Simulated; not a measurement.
Geometry relaxation, with input and output: LaIr₃ (part 1 of 2)

LaIr₃ (R-3m, 12 atoms in the cell), computed with DFT PBE, scalar-relativistic, plane waves, PAW, no spin polarisation.

The structure derives from a Materials Project entry.

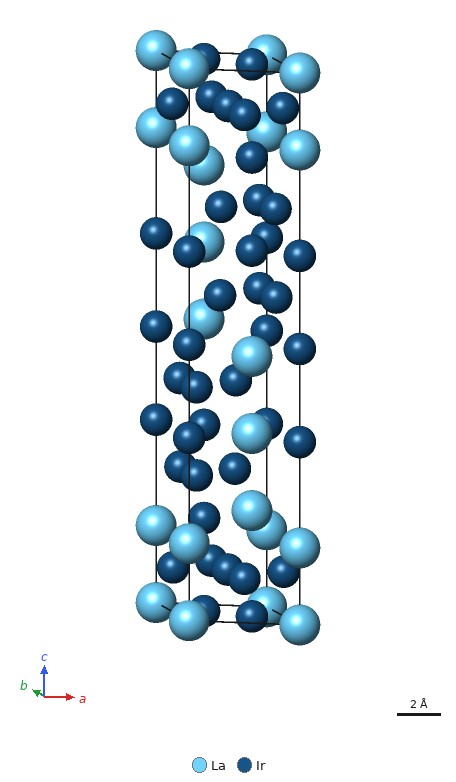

Figure 1. The input geometry (spheres-only view of the cell 3 times as large as that of the calculation, set on its symmetry axes, seen slightly off an axis).

Results in brief

```csv
quantity,value
outcome,converged
space group (tolerance 0.01 Å),R-3m (166)
electrons treated,186
free energy,−126174.3049 eV
Fermi energy,19.351 eV
gap on the k-point mesh,none (metallic)
pressure,0.01 GPa
final volume,225.75 Å³
largest force (length of the vector) at the end,0.002 eV/Å
final cell,"a = 9.432 Å, b = 9.432 Å, c = 9.432 Å, α = 33.35°, β = 33.35°, γ = 33.35°"
hardware,"4 threads of Intel Xeon @ 2.70GHz, 189 GiB of memory available, shared host"
wall time,3.2 min (CPU time 12 min)
peak memory,1.7 GiB
```

Remarks

Spin–orbit coupling is left out, which matters for Ir.

Input
```yaml
crystal:
  lattice:
    - [2.6966255674, 1.5568974972, 8.8609897248]
    - [-2.6966255674, 1.5568974972, 8.8609897248]
    - [0.0, -3.1137949945, 8.8609897248]
  atoms:
    - { symbol: La, position: [0.13956789, 0.13956789, 0.13956789] }
    - { symbol: La, position: [0.86043211, 0.86043211, 0.86043211] }
    - { symbol: La, position: [0.0, 0.0, 0.0] }
    - { symbol: Ir, position: [0.57745846, 0.08526203, 0.57745846] }
    - { symbol: Ir, position: [0.08526203, 0.57745846, 0.57745846] }
    - { symbol: Ir, position: [0.57745846, 0.57745846, 0.08526203] }
    - { symbol: Ir, position: [0.42254154, 0.91473797, 0.42254154] }
    - { symbol: Ir, position: [0.91473797, 0.42254154, 0.42254154] }
    - { symbol: Ir, position: [0.42254154, 0.42254154, 0.91473797] }
    - { symbol: Ir, position: [0.33130742, 0.33130742, 0.33130742] }
    - { symbol: Ir, position: [0.66869258, 0.66869258, 0.66869258] }
    - { symbol: Ir, position: [0.5, 0.5, 0.5] }
basis:
  ecutwfc: 420
  ecutrho_ratio: 4
kpoints:
  mp_grid: { grid: [8, 8, 8] }
hamiltonian:
  xc: pbe
scf:
  occupations: { method: gaussian, width: 0.05 }
output:
  forces: true
  stress: true
  eigenvalues: true
relax:
  f_tol: 0.01
  max_steps: 60
  cell: { stress_tol: 0.04 }
```

Launched with:
```bash
dft run input.yaml --threads 4 --pin off --max-ram 10240MiB --backend cpu --events-out ev --progress --plain --runs-dir out
```

The program's output
```
basis.fft_grid_basis auto: the FFT boxes are laid along the combinations [[1, 0, -1], [0, 1, -1], [0, 0, 1]] of the cell's own vectors, 5.393, 5.393 and 9.392 Å long. The dense box has 40×40×64 points. Along the cell's own vectors, as sized, it would have 64×64×64, 2.56 times as many. Of the 12 symmetry operations that the crystal satisfies within crystal.symmetry.tolerance (time reversal apart; of a slab, those that keep its plane) the dense box along the cell's own vectors carries 12, and the one as laid loses 8 of those. basis.fft_grid_basis: typed keeps the cell's own vectors: state it where this run's energies or levels are differenced outside the engine with another run's, or held beside a run that keeps those vectors.
Engine: dft, x86_64-unknown-linux-gnu
Pseudopotentials: kind: paw
Pseudopotential: La, paw, valence charge 11, recommended cutoff 420 eV (normal), La.paw
Pseudopotential: Ir, paw, valence charge 17, recommended cutoff 420 eV (normal), Ir.paw
Functional definition: PBE
  parameter kappa = 0.804
  parameter beta = 0.06672455060314922
  exchange = pbe_x(kappa = kappa, mu = beta*pi^2/3)
  correlation = pbe_c(beta = beta)
Crystal: 12 atoms, lattice volume = 223.210 Å³
Basis set: ecut = 420 eV, 4289 PW (Γ), FFT grids on a1−a3, a2−a3, a3, exchange–correlation on 80×80×128 points (8 copies of the dense FFT grid, shifted against one another)
Bands: 112, of which v1, the nominal top of the filled ones, is band 93 counted from 1 (92 counted from 0)
Symmetry: 12 space group operations
Space group: R-3m (ITA 166), of the structure as read, at distance tolerance 6.1e-5 Å
k-points: 65 of 512
Non-local potential: La, projectors of the file, l = 0: 3, l = 1: 2, l = 2: 2, l = 3: 3
Non-local potential: Ir, projectors of the file, l = 0: 3, l = 1: 2, l = 2: 2, l = 3: 1
PAW form: soft (Blöchl's): semilocal exchange-correlation on the pseudo side does not see the compensation charge
PAW one-centre angular grid: La, 590 points (default); XC on 64 Gauss nodes
PAW one-centre angular grid: Ir, 590 points (default); XC on 64 Gauss nodes
Initial density: superposition of atomic densities (neutral atoms: chi_scale 0, normalization atom), corrected by the library's trained network
Initial wavefunctions: pseudopotential atomic-orbital guess
Functional: x = pbe(κ = 0.804, μ = 0.2195149727645171), c = pbe(β = 0.06672455060314922)
SCF iter   1: F=—  HF=-126174.291799 eV  |F-HF|=—  |Δ(HF+E_count)|=         —  Δρ=8.03e-3  dr2=2.02e-1  ethr=1.77e-3  ⟨swp⟩=8.2  Hψ=27403  notcnv=0  defer=135
preconditioner: auto → Kerker (q_TF=auto, 2.647 Å⁻¹)  [metal: Δε(μ)=0.022 eV  Ē_g=7.118 eV  σ=0.050 eV  W_gap=0.24  n_scr=60 (ndim 8)  ℏωp=25.8 eV  f_vac=0.000  D(μ)=8.47/eV (n_scr^D=60)]
SCF iter   2: F=—  HF=-126174.286449 eV  |F-HF|=—  |Δ(HF+E_count)|=   5.35e-3  Δρ=4.17e-3  dr2=4.66e-2  ethr=1.09e-4  ⟨swp⟩=2.0  Hψ=12750  notcnv=0  defer=505
SCF iter   3: F=—  HF=-126174.284148 eV  |F-HF|=—  |Δ(HF+E_count)|=   2.30e-3  Δρ=7.55e-4  dr2=2.46e-3  ethr=2.51e-5  ⟨swp⟩=2.2  Hψ=9049  notcnv=0  defer=505
SCF iter   4: F=—  HF=-126174.283763 eV  |F-HF|=—  |Δ(HF+E_count)|=   3.85e-4  Δρ=2.19e-4  dr2=3.13e-4  ethr=1.32e-6  ⟨swp⟩=2.1  Hψ=12183  notcnv=0  defer=505
SCF iter   5: F=—  HF=-126174.283695 eV  |F-HF|=—  |Δ(HF+E_count)|=   6.83e-5  Δρ=8.13e-5  dr2=3.85e-5  ethr=1.68e-7  ⟨swp⟩=2.0  Hψ=11221  notcnv=0  defer=505
SCF iter   6: F=—  HF=-126174.283972 eV  |F-HF|=—  |Δ(HF+E_count)|=   2.77e-4  Δρ=2.14e-5  dr2=2.73e-6  ethr=2.07e-8  ⟨swp⟩=2.0  Hψ=10245  notcnv=0  defer=550
SCF iter   7: F=—  HF=-126174.283971 eV  |F-HF|=—  |Δ(HF+E_count)|=   1.62e-7  Δρ=5.47e-6  dr2=1.54e-7  ethr=1.47e-9  ⟨swp⟩=2.1  Hψ=11640  notcnv=0  defer=561
SCF iter   8: F=-126174.283971 eV  HF=-126174.283971 eV  |F-HF|=5.24e-10  |Δ(HF+E_count)|=   1.83e-9  Δρ=1.38e-6  dr2=4.70e-9  ethr=5.38e-11  ⟨swp⟩=12.6  Hψ=32801  notcnv=0
SCF 1 converged in 8 iterations: F = -126174.283971 eV  dr2 = 4.70e-9
  greatest PAW one-centre occupation: 1.000 electrons in one spin orbital (limit 2), on the Ir atom at site 7 (counted from 0), in its partial waves of l = 0
relax step   1: F+E_penalty+E_count = -126174.28397140 eV  Δ(F+E_penalty+E_count) = +0.000e0 eV  max|allowed force component| = 1.163e-1 eV/Å  Δτ_max = 0.0000 Å  P = +2.429 GPa  Ω = 223.210 Å³  (8 SCF iters, dr2 threshold 1.00e-7 eV, accepted)
Crystal: 12 atoms, lattice volume = 231.224 Å³
Basis set: ecut = 420 eV, 4505 PW (Γ), FFT grids on a1−a3, a2−a3, a3, exchange–correlation on 80×80×128 points (8 copies of the dense FFT grid, shifted against one another)
Initial density: handed on by an earlier stage of this run
Initial wavefunctions: those handed on with the density
iter 1 solved again at ethr=1.76e-4 eV; its pass at ethr=3.10e-3 eV (dr2=3.28e-1 eV) is discarded
SCF iter   1: F=—  HF=-126174.260500 eV  |F-HF|=—  |Δ(HF+E_count)|=         —  Δρ=5.62e-3  dr2=3.44e-1  ethr=1.76e-4  ⟨swp⟩=6.5  Hψ=38959  notcnv=0  defer=34
preconditioner: auto → Kerker (q_TF=auto, 2.631 Å⁻¹)  [metal: Δε(μ)=0.004 eV  Ē_g=6.980 eV  σ=0.050 eV  W_gap=0.05  n_scr=60 (ndim 8)  ℏωp=25.4 eV  f_vac=0.000  D(μ)=9.19/eV (n_scr^D=66)]
SCF iter   2: F=—  HF=-126174.233690 eV  |F-HF|=—  |Δ(HF+E_count)|=   2.68e-2  Δρ=2.61e-3  dr2=1.05e-1  ethr=1.76e-4  ⟨swp⟩=5.2  Hψ=9467  notcnv=0  defer=93
SCF iter   3: F=—  HF=-126174.225276 eV  |F-HF|=—  |Δ(HF+E_count)|=   8.41e-3  Δρ=7.17e-4  dr2=3.93e-3  ethr=5.65e-5  ⟨swp⟩=3.8  Hψ=11085  notcnv=0  defer=312
SCF iter   4: F=—  HF=-126174.224912 eV  |F-HF|=—  |Δ(HF+E_count)|=   3.64e-4  Δρ=2.09e-4  dr2=3.10e-4  ethr=2.11e-6  ⟨swp⟩=2.2  Hψ=11698  notcnv=0  defer=512
SCF iter   5: F=—  HF=-126174.225267 eV  |F-HF|=—  |Δ(HF+E_count)|=   3.55e-4  Δρ=8.54e-5  dr2=2.75e-5  ethr=1.67e-7  ⟨swp⟩=2.0  Hψ=11981  notcnv=0  defer=513
SCF iter   6: F=-126174.225263 eV  HF=-126174.225263 eV  |F-HF|=2.32e-7  |Δ(HF+E_count)|=   3.99e-6  Δρ=1.16e-5  dr2=5.89e-7  ethr=6.45e-10  ⟨swp⟩=15.8  Hψ=51539  notcnv=0
SCF 2 converged in 6 iterations: F = -126174.225263 eV  dr2 = 5.89e-7
relax step   2: F+E_penalty+E_count = -126174.22526271 eV  Δ(F+E_penalty+E_count) = +5.871e-2 eV  max|allowed force component| = 1.342e-1 eV/Å  Δτ_max = 0.0104 Å  P = -4.401 GPa  Ω = 231.224 Å³  energy of the carried Pulay correction = -2.496e-3 eV  (6 SCF iters, dr2 threshold 1.20e-6 eV, rejected (line search))
Crystal: 12 atoms, lattice volume = 225.944 Å³
Basis set: ecut = 420 eV, 4397 PW (Γ), FFT grids on a1−a3, a2−a3, a3, exchange–correlation on 80×80×128 points (8 copies of the dense FFT grid, shifted against one another)
iter 1 solved again at ethr=7.14e-5 eV; its pass at ethr=3.10e-3 eV (dr2=1.33e-1 eV) is discarded
SCF iter   1: F=—  HF=-126174.317812 eV  |F-HF|=—  |Δ(HF+E_count)|=         —  Δρ=3.60e-3  dr2=1.31e-1  ethr=7.14e-5  ⟨swp⟩=3.6  Hψ=33348  notcnv=0  defer=17
preconditioner: auto → Kerker (q_TF=auto, 2.641 Å⁻¹)  [metal: Δε(μ)=0.005 eV  Ē_g=7.019 eV  σ=0.050 eV  W_gap=0.06  n_scr=60 (ndim 8)  ℏωp=25.7 eV  f_vac=0.000  D(μ)=8.38/eV (n_scr^D=60)]
SCF iter   2: F=—  HF=-126174.307085 eV  |F-HF|=—  |Δ(HF+E_count)|=   1.07e-2  Δρ=1.61e-3  dr2=3.69e-2  ethr=7.03e-5  ⟨swp⟩=3.4  Hψ=8706  notcnv=0
SCF iter   3: F=—  HF=-126174.303737 eV  |F-HF|=—  |Δ(HF+E_count)|=   3.35e-3  Δρ=4.25e-4  dr2=1.73e-3  ethr=1.98e-5  ⟨swp⟩=4.3  Hψ=13053  notcnv=0  defer=14
SCF iter   4: F=—  HF=-126174.303514 eV  |F-HF|=—  |Δ(HF+E_count)|=   2.23e-4  Δρ=1.10e-4  dr2=8.10e-5  ethr=9.28e-7  ⟨swp⟩=2.7  Hψ=12862  notcnv=0  defer=10
SCF iter   5: F=—  HF=-126174.303530 eV  |F-HF|=—  |Δ(HF+E_count)|=   1.67e-5  Δρ=3.70e-5  dr2=4.35e-6  ethr=4.36e-8  ⟨swp⟩=2.0  Hψ=11599  notcnv=0  defer=9
SCF iter   6: F=—  HF=-126174.303823 eV  |F-HF|=—  |Δ(HF+E_count)|=   2.93e-4  Δρ=6.72e-6  dr2=1.52e-7  ethr=2.34e-9  ⟨swp⟩=2.0  Hψ=11894  notcnv=0  defer=9
SCF iter   7: F=—  HF=-126174.303823 eV  |F-HF|=—  |Δ(HF+E_count)|=   1.06e-8  Δρ=1.72e-6  dr2=7.17e-9  ethr=8.19e-11  ⟨swp⟩=2.0  Hψ=12313  notcnv=0  defer=9
SCF iter   8: F=—  HF=-126174.303823 eV  |F-HF|=—  |Δ(HF+E_count)|=   1.21e-9  Δρ=2.90e-7  dr2=2.38e-10  ethr=3.85e-12  ⟨swp⟩=2.0  Hψ=12010  notcnv=0  defer=10
SCF iter   9: F=-126174.303823 eV  HF=-126174.303823 eV  |F-HF|=1.46e-11  |Δ(HF+E_count)|=  5.82e-11  Δρ=8.04e-8  dr2=2.53e-11  ethr=1.00e-12  ⟨swp⟩=15.3  Hψ=46654  notcnv=0
SCF 3 converged in 9 iterations: F = -126174.303823 eV  dr2 = 2.53e-11
  greatest PAW one-centre occupation: 1.000 electrons in one spin orbital (limit 2), on the Ir atom at site 8 (counted from 0), in its partial waves of l = 0
relax step   3: F+E_penalty+E_count = -126174.30382301 eV  Δ(F+E_penalty+E_count) = -1.985e-2 eV  max|allowed force component| = 2.674e-2 eV/Å  Δτ_max = 0.0038 Å  P = -0.111 GPa  Ω = 225.944 Å³  energy of the carried Pulay correction = -8.615e-4 eV  (9 SCF iters, accepted)
Crystal: 12 atoms, lattice volume = 225.779 Å³
iter 1 solved again at ethr=9.76e-8 eV; its pass at ethr=3.10e-3 eV (dr2=1.81e-4 eV) is discarded
SCF iter   1: F=—  HF=-126174.303810 eV  |F-HF|=—  |Δ(HF+E_count)|=         —  Δρ=2.64e-4  dr2=1.92e-4  ethr=9.76e-8  ⟨swp⟩=2.5  Hψ=28097  notcnv=0
preconditioner: auto → Kerker (q_TF=auto, 2.642 Å⁻¹)  [metal: Δε(μ)=0.012 eV  Ē_g=7.052 eV  σ=0.050 eV  W_gap=0.13  n_scr=60 (ndim 8)  ℏωp=25.7 eV  f_vac=0.000  D(μ)=8.60/eV (n_scr^D=60)]
SCF iter   2: F=—  HF=-126174.303801 eV  |F-HF|=—  |Δ(HF+E_count)|=   9.80e-6  Δρ=1.37e-4  dr2=5.01e-5  ethr=9.76e-8  ⟨swp⟩=1.1  Hψ=7284  notcnv=0
SCF iter   3: F=—  HF=-126174.303799 eV  |F-HF|=—  |Δ(HF+E_count)|=   1.98e-6  Δρ=2.29e-5  dr2=2.02e-6  ethr=2.69e-8  ⟨swp⟩=2.2  Hψ=11399  notcnv=0
SCF iter   4: F=—  HF=-126174.304070 eV  |F-HF|=—  |Δ(HF+E_count)|=   2.71e-4  Δρ=5.75e-6  dr2=7.92e-8  ethr=1.08e-9  ⟨swp⟩=2.1  Hψ=11695  notcnv=0
iter 5 did not close the SCF: its close was put off for the readings that it lacked (scf_convergence_deferred on its scf_iter line)
SCF iter   5: F=-126174.304070 eV  HF=-126174.304070 eV  |F-HF|=9.17e-10  |Δ(HF+E_count)|=   7.63e-9  Δρ=1.42e-6  dr2=4.25e-9  ethr=4.26e-11  ⟨swp⟩=2.2  Hψ=12557  notcnv=0
SCF iter   6: F=-126174.304070 eV  HF=-126174.304070 eV  |F-HF|=1.31e-10  |Δ(HF+E_count)|=  3.93e-10  Δρ=2.57e-7  dr2=2.59e-10  ethr=2.29e-12  ⟨swp⟩=10.9  Hψ=38544  notcnv=0
SCF 4 converged in 6 iterations: F = -126174.304070 eV  dr2 = 2.59e-10
relax step   4: F+E_penalty+E_count = -126174.30406960 eV  Δ(F+E_penalty+E_count) = -2.466e-4 eV  max|allowed force component| = 4.328e-3 eV/Å  Δτ_max = 0.0024 Å  P = -0.004 GPa  Ω = 225.779 Å³  energy of the carried Pulay correction = -8.100e-4 eV  (6 SCF iters, dr2 threshold 5.00e-8 eV, accepted)
Crystal: 12 atoms, lattice volume = 225.745 Å³
iter 1 solved again at ethr=1.94e-8 eV; its pass at ethr=3.10e-3 eV (dr2=3.60e-5 eV) is discarded
SCF iter   1: F=—  HF=-126174.303802 eV  |F-HF|=—  |Δ(HF+E_count)|=         —  Δρ=7.47e-5  dr2=3.42e-5  ethr=1.94e-8  ⟨swp⟩=2.9  Hψ=27516  notcnv=0
preconditioner: auto → Kerker (q_TF=auto, 2.642 Å⁻¹)  [metal: Δε(μ)=0.011 eV  Ē_g=7.053 eV  σ=0.050 eV  W_gap=0.13  n_scr=60 (ndim 8)  ℏωp=25.7 eV  f_vac=0.000  D(μ)=8.61/eV (n_scr^D=60)]
SCF iter   2: F=—  HF=-126174.303818 eV  |F-HF|=—  |Δ(HF+E_count)|=   1.65e-5  Δρ=4.13e-5  dr2=1.40e-5  ethr=1.84e-8  ⟨swp⟩=1.1  Hψ=7284  notcnv=0
SCF iter   3: F=—  HF=-126174.304105 eV  |F-HF|=—  |Δ(HF+E_count)|=   2.87e-4  Δρ=8.63e-6  dr2=1.02e-6  ethr=7.52e-9  ⟨swp⟩=2.1  Hψ=9479  notcnv=0
SCF iter   4: F=—  HF=-126174.304104 eV  |F-HF|=—  |Δ(HF+E_count)|=   1.50e-7  Δρ=3.09e-6  dr2=3.11e-8  ethr=5.48e-10  ⟨swp⟩=2.0  Hψ=12498  notcnv=0
iter 5 did not close the SCF: its close was put off for the readings that it lacked (scf_convergence_deferred on its scf_iter line)
SCF iter   5: F=-126174.304104 eV  HF=-126174.304104 eV  |F-HF|=6.84e-10  |Δ(HF+E_count)|=   1.46e-9  Δρ=7.01e-7  dr2=1.70e-9  ethr=1.67e-11  ⟨swp⟩=2.1  Hψ=11827  notcnv=0
SCF iter   6: F=-126174.304104 eV  HF=-126174.304104 eV  |F-HF|=8.73e-11  |Δ(HF+E_count)|=  8.73e-11  Δρ=1.99e-7  dr2=1.91e-10  ethr=1.00e-12  ⟨swp⟩=11.4  Hψ=40168  notcnv=0
SCF 5 converged in 6 iterations: F = -126174.304104 eV  dr2 = 1.91e-10
relax step   5: F+E_penalty+E_count = -126174.30410449 eV  Δ(F+E_penalty+E_count) = -3.489e-5 eV  max|allowed force component| = 2.213e-3 eV/Å  Δτ_max = 0.0006 Å  P = +0.017 GPa  Ω = 225.745 Å³  energy of the carried Pulay correction = -7.994e-4 eV  (6 SCF iters, dr2 threshold 1.01e-8 eV, accepted)
Initial wavefunctions: pseudopotential atomic-orbital guess (no wavefunctions were taken with the density)
iter 1 solved again at ethr=1.80e-6 eV; its pass at ethr=3.10e-3 eV (dr2=3.34e-3 eV) is discarded
SCF iter   1: F=—  HF=-126174.304456 eV  |F-HF|=—  |Δ(HF+E_count)|=         —  Δρ=1.16e-4  dr2=8.96e-7  ethr=1.80e-6  ⟨swp⟩=3.1  Hψ=48787  notcnv=0
eigensolver tolerance schedule: the retry pair's looser diagonalisation over-reported the residual by 3728.72 of it (diagonalisation noise at an unbounded share of the residual, at the tolerance the schedule requests for it); recorded, not acted on — ethr = c·dr2/N_el stays at c = 1.0e-1
preconditioner: auto → Kerker (q_TF=auto, 2.642 Å⁻¹)  [metal: Δε(μ)=0.012 eV  Ē_g=7.053 eV  σ=0.050 eV  W_gap=0.13  n_scr=60 (ndim 8)  ℏωp=25.7 eV  f_vac=0.000  D(μ)=8.61/eV (n_scr^D=60)]
SCF iter   2: F=—  HF=-126174.304841 eV  |F-HF|=—  |Δ(HF+E_count)|=   3.85e-4  Δρ=5.91e-5  dr2=2.29e-7  ethr=4.82e-10  ⟨swp⟩=4.0  Hψ=14738  notcnv=0
SCF iter   3: F=—  HF=-126174.304866 eV  |F-HF|=—  |Δ(HF+E_count)|=   2.50e-5  Δρ=1.11e-6  dr2=8.66e-10  ethr=1.23e-10  ⟨swp⟩=2.9  Hψ=13023  notcnv=0
SCF iter   4: F=—  HF=-126174.304866 eV  |F-HF|=—  |Δ(HF+E_count)|=   4.86e-9  Δρ=2.85e-7  dr2=1.17e-10  ethr=1.00e-12  ⟨swp⟩=2.0  Hψ=9075  notcnv=0
iter 5 did not close the SCF: its close was put off for the readings that it lacked (scf_convergence_deferred on its scf_iter line)
SCF iter   5: F=-126174.304866 eV  HF=-126174.304866 eV  |F-HF|=1.46e-11  |Δ(HF+E_count)|=  2.91e-11  Δρ=4.02e-8  dr2=4.32e-12  ethr=1.00e-12  ⟨swp⟩=1.0  Hψ=7281  notcnv=0
iter 6 did not close the SCF: its close was put off for the readings that it lacked (scf_convergence_deferred on its scf_iter line)
SCF iter   6: F=-126174.304866 eV  HF=-126174.304866 eV  |F-HF|=0.00e0  |Δ(HF+E_count)|=    0.00e0  Δρ=1.13e-8  dr2=6.74e-13  ethr=1.00e-12  ⟨swp⟩=1.0  Hψ=7280  notcnv=0
iter 7 did not close the SCF: its close was put off for the readings that it lacked (scf_convergence_deferred on its scf_iter line)
SCF iter   7: F=-126174.304866 eV  HF=-126174.304866 eV  |F-HF|=2.91e-11  |Δ(HF+E_count)|=    0.00e0  Δρ=3.66e-9  dr2=8.57e-14  ethr=1.00e-12  ⟨swp⟩=1.0  Hψ=7280  notcnv=0
iter 8 did not close the SCF: its close was put off for the readings that it lacked (scf_convergence_deferred on its scf_iter line)
SCF iter   8: F=-126174.304866 eV  HF=-126174.304866 eV  |F-HF|=7.28e-11  |Δ(HF+E_count)|=  4.37e-11  Δρ=8.90e-10  dr2=2.21e-15  ethr=1.00e-12  ⟨swp⟩=1.0  Hψ=7281  notcnv=0
SCF iter   9: F=-126174.304866 eV  HF=-126174.304866 eV  |F-HF|=0.00e0  |Δ(HF+E_count)|=  4.37e-11  Δρ=2.28e-10  dr2=1.57e-16  ethr=1.00e-12  ⟨swp⟩=4.6  Hψ=19396  notcnv=0
SCF 6 converged in 9 iterations: F = -126174.304866 eV  dr2 = 1.57e-16
relax step   6: F+E_penalty+E_count = -126174.30486617 eV  Δ(F+E_penalty+E_count) = -7.617e-4 eV  max|allowed force component| = 2.217e-3 eV/Å  Δτ_max = 0.0000 Å  P = +0.011 GPa  Ω = 225.745 Å³  stress off target by 2.71e-2 GPa  SCF on the basis re-selected at this cell (its energy is not comparable with the rows above)  (9 SCF iters)
```

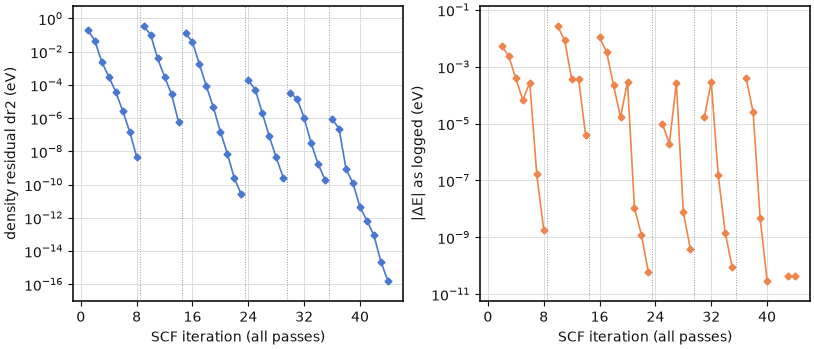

Figure 2. Convergence of the self-consistent field: density residual dr2 and size of the energy change against the SCF iteration. The dotted lines part the SCF passes of the relaxation: geometry steps, rejected trials and re-solves on a re-selected basis. The 6 passes take 6 to 9 iterations each, 44 in all.

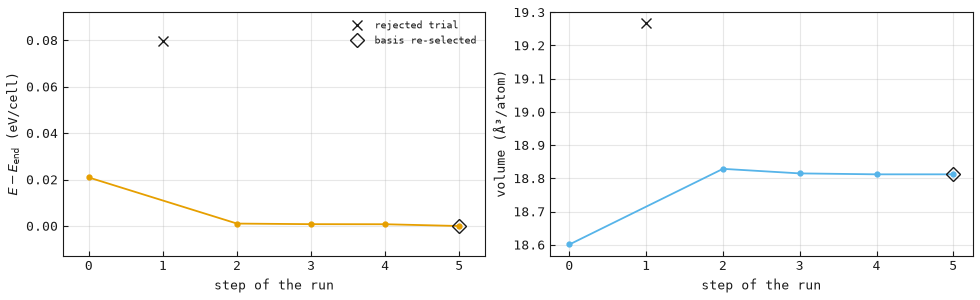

Figure 3. Progress of the relaxation, step by step (the first geometry is step 0 here and step 1 in the log). Over 4 geometry steps the energy falls by 20.1 meV per cell of the calculation. The largest force component goes from 0.12 to 0.0022 eV/Å. Pressure: 2.43 GPa at the start and 0.01 GPa at the end. The line search rejected the trial step at point 1 (counted from 0) and went back. The largest moves relative to the cell, 0.007 Å, are those of Ir10 and Ir11. By element the largest moves are Ir 0.007 Å, La 0.002 Å. Cell: a = b 5.393 → 5.412 Å (+0.4 %), c 26.583 → 26.697 Å (+0.4 %). Volume +1.1 %. Distances before and after: Ir4–Ir11 2.608 → 2.624 Å, La3–Ir4 3.435 → 3.450 Å, Ir4–Ir5 2.655 → 2.668 Å, La1–Ir4 3.126 → 3.138 Å. The space group stays R-3m (No. 166). A last SCF at the same geometry on a re-selected plane-wave basis shifts the energy by −0.8 meV per cell of the calculation. (Atoms are counted from 1 in the order of the input.)
